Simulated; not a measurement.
# C6H16F2N2Zr: one molecule under many settings

How do the results and run time of C6H16F2N2Zr respond when the settings are drawn wide?

Program: an electronic-structure code, Gaussian basis. Level of theory: the settings change from run to run. These are calculated values, not measurements.

**1. The relaxed structure**

An earlier PBE0-D4 in a triple-zeta def2 set relaxation fixed the geometry. Zr takes a core potential in def2 sets; no spin-orbit term is included.

SMILES `CC[N](C)[Zr]([F])([F])[N](C)CC`, 27 atoms, charge 0, spin multiplicity 1.

Atoms are counted from 1 here; the program's logs count them from 0.

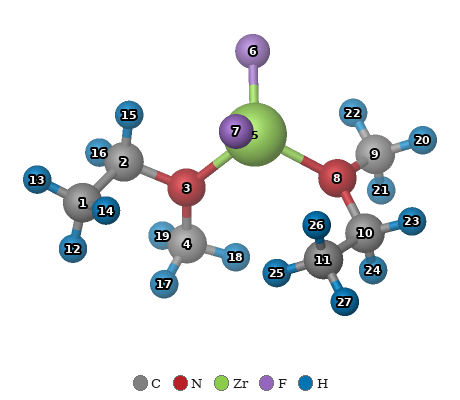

The geometry (carbon grey, nitrogen red, zirconium green, fluorine purple, hydrogen blue); atoms are numbered from 1 in the order of the file.

**2. B2GP-PLYP/cc-pVTZ-DK**

Options: finite nuclei.

in.yaml reads:

```yaml
crystal:
  periodic: [false, false, false]
  atoms:
    - {symbol: C, position_ang: [0.699769, 1.702148, 2.960841]}
    - {symbol: C, position_ang: [-0.263966, 1.956464, 1.812234]}
    - {symbol: N, position_ang: [-0.513354, 0.803501, 0.966304]}
    - {symbol: C, position_ang: [-1.259638, -0.255040, 1.593883]}
    - {symbol: Zr, position_ang: [0.256998, 1.062498, -0.881626]}
    - {symbol: F, position_ang: [-0.639803, 2.561109, -1.701764]}
    - {symbol: F, position_ang: [2.147285, 1.405457, -0.659659]}
    - {symbol: N, position_ang: [-0.191215, -0.638778, -1.888138]}
    - {symbol: C, position_ang: [-1.326414, -0.663751, -2.784520]}
    - {symbol: C, position_ang: [0.500794, -1.904866, -1.825290]}
    - {symbol: C, position_ang: [1.649610, -1.884031, -0.836720]}
    - {symbol: H, position_ang: [0.308101, 0.952777, 3.651698]}
    - {symbol: H, position_ang: [0.868956, 2.619650, 3.529487]}
    - {symbol: H, position_ang: [1.661786, 1.350258, 2.581317]}
    - {symbol: H, position_ang: [0.146757, 2.771376, 1.192233]}
    - {symbol: H, position_ang: [-1.217141, 2.347892, 2.199527]}
    - {symbol: H, position_ang: [-0.715615, -0.722023, 2.425610]}
    - {symbol: H, position_ang: [-1.481803, -1.037269, 0.865686]}
    - {symbol: H, position_ang: [-2.215988, 0.112922, 1.993651]}
    - {symbol: H, position_ang: [-1.025044, -0.903636, -3.813599]}
    - {symbol: H, position_ang: [-2.067133, -1.413244, -2.472685]}
    - {symbol: H, position_ang: [-1.829725, 0.307965, -2.810322]}
    - {symbol: H, position_ang: [0.876570, -2.180433, -2.822986]}
    - {symbol: H, position_ang: [-0.212795, -2.694551, -1.541504]}
    - {symbol: H, position_ang: [1.298575, -1.642187, 0.172531]}
    - {symbol: H, position_ang: [2.412058, -1.152839, -1.118531]}
    - {symbol: H, position_ang: [2.132386, -2.861361, -0.787646]}
basis:
  gaussian: {orbitals: cc-pVTZ-DK, nuclear_model: gaussian}
hamiltonian: {xc: {name: B2GP-PLYP}}
output: {forces: true}
```

Launch:

```
dft run in.yaml --threads 11 --pin off --events-out ev --progress --plain --max-ram 120832MiB --backend cuda --devices 0, --max-vram 75GiB
```

What it wrote, shortened:

```text
Functional definition: B2GP-PLYP
  name "B2GP-PLYP"
  cite "Karton, Tarnopolsky, Lamère, Schatz & Martin, J. Phys. Chem. A 112, 12868 (2008) doi:10.1021/jp801805p"
  cite "Becke, Phys. Rev. A 38, 3098 (1988) doi:10.1103/PhysRevA.38.3098"
  cite "Lee, Yang & Parr, Phys. Rev. B 37, 785 (1988) doi:10.1103/PhysRevB.37.785"
[...]
3573 factors; integrals over basis functions are off by at most 1.0e-3 eV
[...]
mean field -112775.40345995 eV, -4144.4196352392 hartree, gradient 4.6e-6 eV, S^2 0.000000; 0 other end points of the search recorded, 0 dependent functions left out
24 core orbitals not correlated: weight in the atoms' cores, before any rotation towards them, 1.000 or more for the frozen orbitals, at most 0.000 for the correlated occupied ones
reference -112775.40367002 eV, -4144.4196429591 hartree; 38, 38 occupied and 539, 539 virtual orbitals, 3573 factors
second order -73.74185151 eV of doubles, -0.00000000 eV of singles
[...]
Total energy: -112801.95073656 eV, -4145.3952296604 hartree
Relativity: scalar
Atom 0 at     0.699769     1.702148     2.960841 Å, force     0.156988    -0.056254     0.193873 eV/Å
Atom 1 at    -0.263966     1.956464     1.812234 Å, force    -0.111891     0.384775     0.050076 eV/Å
Atom 2 at    -0.513354     0.803501     0.966304 Å, force     0.042904    -0.042127    -0.102200 eV/Å
Atom 3 at    -1.259638    -0.255040     1.593883 Å, force    -0.230171    -0.303129     0.218245 eV/Å
[...]
Atom 11 at     0.308101     0.952777     3.651698 Å, force     0.057597     0.112151    -0.105203 eV/Å
Atom 12 at     0.868956     2.619650     3.529487 Å, force    -0.025510    -0.122629    -0.078669 eV/Å
Atom 13 at     1.661786     1.350258     2.581317 Å, force    -0.142567     0.052995     0.053939 eV/Å
Atom 14 at     0.146757     2.771376     1.192233 Å, force    -0.050224    -0.128997     0.082468 eV/Å
Atom 15 at    -1.217141     2.347892     2.199527 Å, force     0.137538    -0.068105    -0.049140 eV/Å
Atom 16 at    -0.715615    -0.722023     2.425610 Å, force    -0.085330     0.073912    -0.124776 eV/Å
Atom 17 at    -1.481803    -1.037269     0.865686 Å, force     0.034612     0.119029     0.105310 eV/Å
Atom 18 at    -2.215988     0.112922     1.993651 Å, force     0.141003    -0.048681    -0.054366 eV/Å
Atom 19 at    -1.025044    -0.903636    -3.813599 Å, force    -0.040789     0.030524     0.158086 eV/Å
Atom 20 at    -2.067133    -1.413244    -2.472685 Å, force     0.117830     0.108114    -0.042167 eV/Å
Atom 21 at    -1.829725     0.307965    -2.810322 Å, force     0.082179    -0.140125     0.011452 eV/Å
Atom 22 at     0.876570    -2.180433    -2.822986 Å, force    -0.054487     0.046530     0.152367 eV/Å
Atom 23 at    -0.212795    -2.694551    -1.541504 Å, force     0.105379     0.121466    -0.036820 eV/Å
Atom 24 at     1.298575    -1.642187     0.172531 Å, force     0.048028    -0.036768    -0.157026 eV/Å
Atom 25 at     2.412058    -1.152839    -1.118531 Å, force    -0.124384    -0.108588     0.039118 eV/Å
Atom 26 at     2.132386    -2.861361    -0.787646 Å, force    -0.069423     0.130843    -0.011201 eV/Å
Dipole moment:    -0.233921    -0.559234     0.163547 e Å
```

It took 10 s on 1 × H100 with 11 threads of AMD EPYC 7R13, shared host; peak host memory 5.8 GiB.

Largest force 0.455 eV/Å, dipole 3.02 D.

**3. CAM-B3LYP/def2-SVPD**

This run has D4 dispersion, relativity set to scalar, high accuracy.

in.yaml, as its differences from that of step 2:

```diff
@@ -31,4 +31,4 @@
 basis:
-  gaussian: {orbitals: cc-pVTZ-DK, nuclear_model: gaussian}
-hamiltonian: {xc: {name: B2GP-PLYP}}
-output: {forces: true}
+  gaussian: {orbitals: def2-SVPD}
+hamiltonian: {xc: {name: CAM-B3LYP}, dispersion: d4, pseudopotentials: {relativity: scalar}}
+accuracy: high
```

Same command.

What it wrote, shortened:

```text
Functional definition: CAM-B3LYP
  name "CAM-B3LYP"
  cite "Yanai, Tew & Handy, Chem. Phys. Lett. 393, 51 (2004) doi:10.1016/j.cplett.2004.06.011"
  cite "Iikura, Tsuneda, Yanai & Hirao, J. Chem. Phys. 115, 3540 (2001) doi:10.1063/1.1383587"
  cite "Becke, Phys. Rev. A 38, 3098 (1988) doi:10.1103/PhysRevA.38.3098"
  cite "Lee, Yang & Parr, Phys. Rev. B 37, 785 (1988) doi:10.1103/PhysRevB.37.785"
  cite "Vosko, Wilk & Nusair, Can. J. Phys. 58, 1200 (1980) doi:10.1139/p80-159"
[...]
  # Exact exchange under (alpha + beta erf(omega r))/r, Becke's under what is left of 1/r.
[...]
7627 factors; integrals over basis functions are off by at most 1.4e-8 eV
1292 factors; integrals over basis functions are off by at most 2.2e-9 eV
[...]
mean field -16174.23066618 eV, -594.3920136948 hartree, gradient 2.6e-8 eV, S^2 0.000000; 0 other end points of the search recorded, 0 dependent functions left out
reference -16174.23070037 eV, -594.3920149512 hartree; 48, 48 occupied and 320, 320 virtual orbitals, 7627 factors
Total energy: -16174.88641752 eV, -594.4161121119 hartree
Relativity: scalar
```

Run time: 6.5 s. Hardware: 1 × H100 with 11 threads of AMD EPYC 7R13, shared host; peak host memory 1.9 GiB.

**4. revPBE/ANO-RCC-VTZP**

This run has unrestricted orbitals, coordinates scaled by 1.05, D3(BJ) with three-body dispersion.

in.yaml reads:

```yaml
crystal:
  periodic: [false, false, false]
  atoms:
    - {symbol: C, position_ang: [0.734758, 1.787255, 3.108883]}
    - {symbol: C, position_ang: [-0.277165, 2.054287, 1.902846]}
    - {symbol: N, position_ang: [-0.539022, 0.843676, 1.014619]}
    - {symbol: C, position_ang: [-1.322620, -0.267793, 1.673577]}
    - {symbol: Zr, position_ang: [0.269848, 1.115622, -0.925707]}
    - {symbol: F, position_ang: [-0.671793, 2.689165, -1.786852]}
    - {symbol: F, position_ang: [2.254649, 1.475730, -0.692642]}
    - {symbol: N, position_ang: [-0.200776, -0.670717, -1.982545]}
    - {symbol: C, position_ang: [-1.392734, -0.696939, -2.923746]}
    - {symbol: C, position_ang: [0.525833, -2.000110, -1.916555]}
    - {symbol: C, position_ang: [1.732090, -1.978233, -0.878556]}
    - {symbol: H, position_ang: [0.323506, 1.000416, 3.834283]}
    - {symbol: H, position_ang: [0.912403, 2.750633, 3.705962]}
    - {symbol: H, position_ang: [1.744876, 1.417771, 2.710383]}
    - {symbol: H, position_ang: [0.154095, 2.909945, 1.251844]}
    - {symbol: H, position_ang: [-1.277998, 2.465287, 2.309503]}
    - {symbol: H, position_ang: [-0.751396, -0.758124, 2.546890]}
    - {symbol: H, position_ang: [-1.555893, -1.089133, 0.908970]}
    - {symbol: H, position_ang: [-2.326788, 0.118568, 2.093333]}
    - {symbol: H, position_ang: [-1.076296, -0.948817, -4.004279]}
    - {symbol: H, position_ang: [-2.170489, -1.483906, -2.596319]}
    - {symbol: H, position_ang: [-1.921211, 0.323363, -2.950838]}
    - {symbol: H, position_ang: [0.920399, -2.289455, -2.964136]}
    - {symbol: H, position_ang: [-0.223435, -2.829278, -1.618579]}
    - {symbol: H, position_ang: [1.363504, -1.724296, 0.181157]}
    - {symbol: H, position_ang: [2.532661, -1.210481, -1.174458]}
    - {symbol: H, position_ang: [2.239005, -3.004429, -0.827028]}
basis:
  gaussian: {orbitals: ANO-RCC-VTZP}
magnetization: {spin_polarized: true, initial_magnetization: 0}
hamiltonian: {xc: {name: revPBE}, dispersion: d3bjatm}
```

Launched as before.

What it wrote:

```text
Functional definition: revPBE
  name "revPBE"
  cite "Zhang & Yang, Phys. Rev. Lett. 80, 890 (1998) doi:10.1103/PhysRevLett.80.890"
  cite "Perdew, Burke & Ernzerhof, Phys. Rev. Lett. 77, 3865 (1996) doi:10.1103/PhysRevLett.77.3865"
  parameter kappa = 1.245
  parameter beta = 0.06672455060314922
  exchange = pbe_x(kappa = kappa, mu = beta*pi^2/3)
  correlation = pbe_c(beta = beta)
3679 factors; their error is unknown
mean field evaluation 1: about -112790.0800 eV, gradient 8.8e1 eV
mean field evaluation 2: about -112433.2368 eV, gradient 2.9e2 eV
mean field evaluation 4: about -112813.0314 eV, gradient 5.1e1 eV
mean field evaluation 8: about -112824.5792 eV, gradient 1.0e0 eV
mean field evaluation 16: about -112824.5030 eV, gradient 1.2e-2 eV
mean field -112824.50303971 eV, -4146.2240115146 hartree, gradient 1.3e-5 eV, S^2 0.000000; 0 other end points of the search recorded, 0 dependent functions left out
reference -112824.50318850 eV, -4146.2240169823 hartree; 62, 62 occupied and 530, 530 virtual orbitals, 3679 factors
Total energy: -112826.13699919 eV, -4146.2840584180 hartree
Relativity: scalar
```

Run time: 7 s. Hardware: 1 × H100 with 11 threads of AMD EPYC 7R13, shared host; peak host memory 1.7 GiB.

⟨S²⟩ 0.000.

**5. BHLYP/x2c-TZVPPall**

Options: charge -1, multiplicity 2, a grid of angular degree 11, D3(BJ) with three-body dispersion.

in.yaml reads:

```yaml
crystal:
  periodic: [false, false, false]
  atoms:
    - {symbol: C, position_ang: [0.699769, 1.702148, 2.960841]}
    - {symbol: C, position_ang: [-0.263966, 1.956464, 1.812234]}
    - {symbol: N, position_ang: [-0.513354, 0.803501, 0.966304]}
    - {symbol: C, position_ang: [-1.259638, -0.255040, 1.593883]}
    - {symbol: Zr, position_ang: [0.256998, 1.062498, -0.881626]}
    - {symbol: F, position_ang: [-0.639803, 2.561109, -1.701764]}
    - {symbol: F, position_ang: [2.147285, 1.405457, -0.659659]}
    - {symbol: N, position_ang: [-0.191215, -0.638778, -1.888138]}
    - {symbol: C, position_ang: [-1.326414, -0.663751, -2.784520]}
    - {symbol: C, position_ang: [0.500794, -1.904866, -1.825290]}
    - {symbol: C, position_ang: [1.649610, -1.884031, -0.836720]}
    - {symbol: H, position_ang: [0.308101, 0.952777, 3.651698]}
    - {symbol: H, position_ang: [0.868956, 2.619650, 3.529487]}
    - {symbol: H, position_ang: [1.661786, 1.350258, 2.581317]}
    - {symbol: H, position_ang: [0.146757, 2.771376, 1.192233]}
    - {symbol: H, position_ang: [-1.217141, 2.347892, 2.199527]}
    - {symbol: H, position_ang: [-0.715615, -0.722023, 2.425610]}
    - {symbol: H, position_ang: [-1.481803, -1.037269, 0.865686]}
    - {symbol: H, position_ang: [-2.215988, 0.112922, 1.993651]}
    - {symbol: H, position_ang: [-1.025044, -0.903636, -3.813599]}
    - {symbol: H, position_ang: [-2.067133, -1.413244, -2.472685]}
    - {symbol: H, position_ang: [-1.829725, 0.307965, -2.810322]}
    - {symbol: H, position_ang: [0.876570, -2.180433, -2.822986]}
    - {symbol: H, position_ang: [-0.212795, -2.694551, -1.541504]}
    - {symbol: H, position_ang: [1.298575, -1.642187, 0.172531]}
    - {symbol: H, position_ang: [2.412058, -1.152839, -1.118531]}
    - {symbol: H, position_ang: [2.132386, -2.861361, -0.787646]}
basis:
  gaussian: {orbitals: x2c-TZVPPall, final_grid: {core_spheres: 5, valence_spheres: 4, degree: 11}}
total_charge: -1
magnetization: {spin_polarized: true, initial_magnetization: 1}
hamiltonian: {xc: {name: BHLYP}, dispersion: d3bjatm}
output: {forces: true}
```

The command is unchanged.

What it wrote, shortened:

```text
Functional definition: BHLYP
  name "BHLYP"
  cite "Becke, J. Chem. Phys. 98, 1372 (1993) doi:10.1063/1.464304"
  cite "Becke, Phys. Rev. A 38, 3098 (1988) doi:10.1103/PhysRevA.38.3098"
  cite "Lee, Yang & Parr, Phys. Rev. B 37, 785 (1988) doi:10.1103/PhysRevB.37.785"
[...]
3637 factors; their error is unknown
[...]
mean field -112826.91452710 eV, -4146.3126320415 hartree, gradient 1.5e-6 eV, S^2 0.750403; 8 other end points of the search recorded, 0 dependent functions left out
[...]
reference -112826.91479613 eV, -4146.3126419283 hartree; 63, 62 occupied and 550, 551 virtual orbitals, 3637 factors
Total energy: -112827.95806059 eV, -4146.3509811899 hartree
Relativity: scalar
Atom 0 at     0.699769     1.702148     2.960841 Å, force     0.182028    -0.024668     0.113512 eV/Å
Atom 1 at    -0.263966     1.956464     1.812234 Å, force    -0.250123    -0.173425    -0.178519 eV/Å
[...]
Atom 17 at    -1.481803    -1.037269     0.865686 Å, force     0.071597     0.206822     0.154468 eV/Å
Atom 18 at    -2.215988     0.112922     1.993651 Å, force     0.200342    -0.069398    -0.107700 eV/Å
Atom 19 at    -1.025044    -0.903636    -3.813599 Å, force     0.008109     0.055802     0.224727 eV/Å
Atom 20 at    -2.067133    -1.413244    -2.472685 Å, force     0.136678     0.136975     0.019523 eV/Å
Atom 21 at    -1.829725     0.307965    -2.810322 Å, force     0.274297    -0.295888    -0.016918 eV/Å
Atom 22 at     0.876570    -2.180433    -2.822986 Å, force    -0.007339     0.156772     0.211657 eV/Å
Atom 23 at    -0.212795    -2.694551    -1.541504 Å, force     0.148204     0.162154    -0.054959 eV/Å
Atom 24 at     1.298575    -1.642187     0.172531 Å, force     0.086333    -0.028372    -0.313775 eV/Å
Atom 25 at     2.412058    -1.152839    -1.118531 Å, force    -0.281153    -0.180918     0.088758 eV/Å
Atom 26 at     2.132386    -2.861361    -0.787646 Å, force    -0.164551     0.154756    -0.013165 eV/Å
Dipole moment:    -0.400154    -0.668727     1.573610 e Å
```

It took 12 s on 1 × H100 with 11 threads of AMD EPYC 7R13, shared host; peak host memory 1.8 GiB.

Largest force 2.148 eV/Å, ⟨S²⟩ 0.750.

[end of part 1 of 2]
